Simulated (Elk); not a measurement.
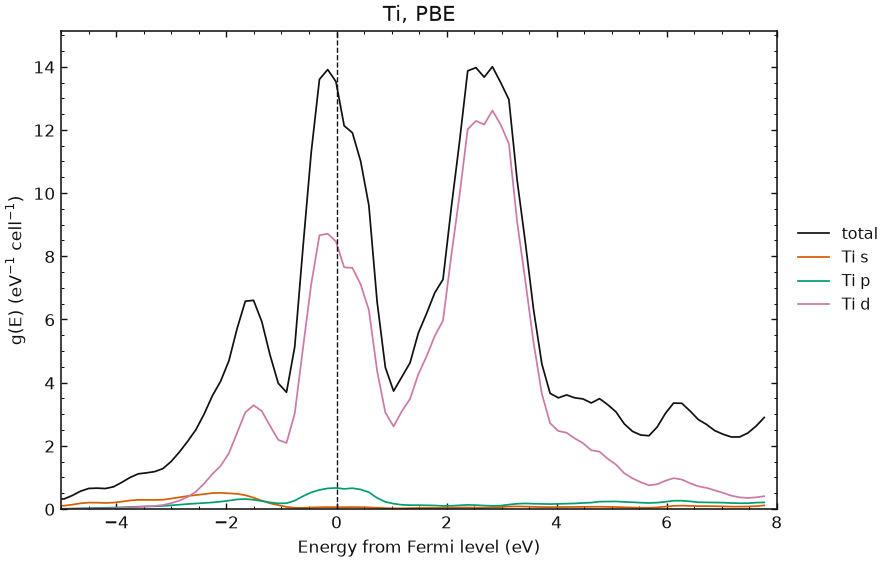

Density of states. Energies are counted from the Fermi level. The partial curves are projected inside the muffin-tin spheres; the rest of the total lies in parts that aren't drawn and between the spheres.

System: a slab of Ti, 5 atoms in the cell, the (1 1 0) slab of Ti, cut from the database cell, not relaxed.

```
Ti
1.0
     2.84230    0.00000    0.00000
    -0.94743    2.67974    0.00000
     0.00000    0.00000   24.28290
Ti
5
Direct
  0.50000 0.50000 0.30886
  0.00000 0.00000 0.40443
  0.50000 0.50000 0.50000
  0.00000 0.00000 0.59557
  0.50000 0.50000 0.69114
```

Level of theory: PBE, all-electron APW+lo, no spin polarisation, no spin-orbit coupling, 8×8×1 k mesh in the self-consistent step, Fermi-Dirac smearing of 0.05 eV; code Elk 11.2.3 (patched build).

Q: What is the density of states at the Fermi level?

A: It is a metal. The density of states at the Fermi level is about 13 per eV and cell (mean within 0.25 eV), or 2.6 per atom.

Q: Which states dominate at the Fermi level?

A: By projected weight, the states within 0.3 eV of the Fermi level are Ti d almost alone (inside the spheres).

The density of states comes from the program's own step for it, whose mesh and broadening can differ from those of the self-consistent step. With so many states at the Fermi level a magnetic or distorted state may lie lower. The k mesh is thin for a metal, so its Fermi level is uncertain by some hundredths of an eV.

The Elk run behind this (5 atoms in its input) took 63 s on 8 threads of Arm Neoverse V2. Launch command: `OMP_NUM_THREADS=8 elk`. The host was shared, so the time is rough.
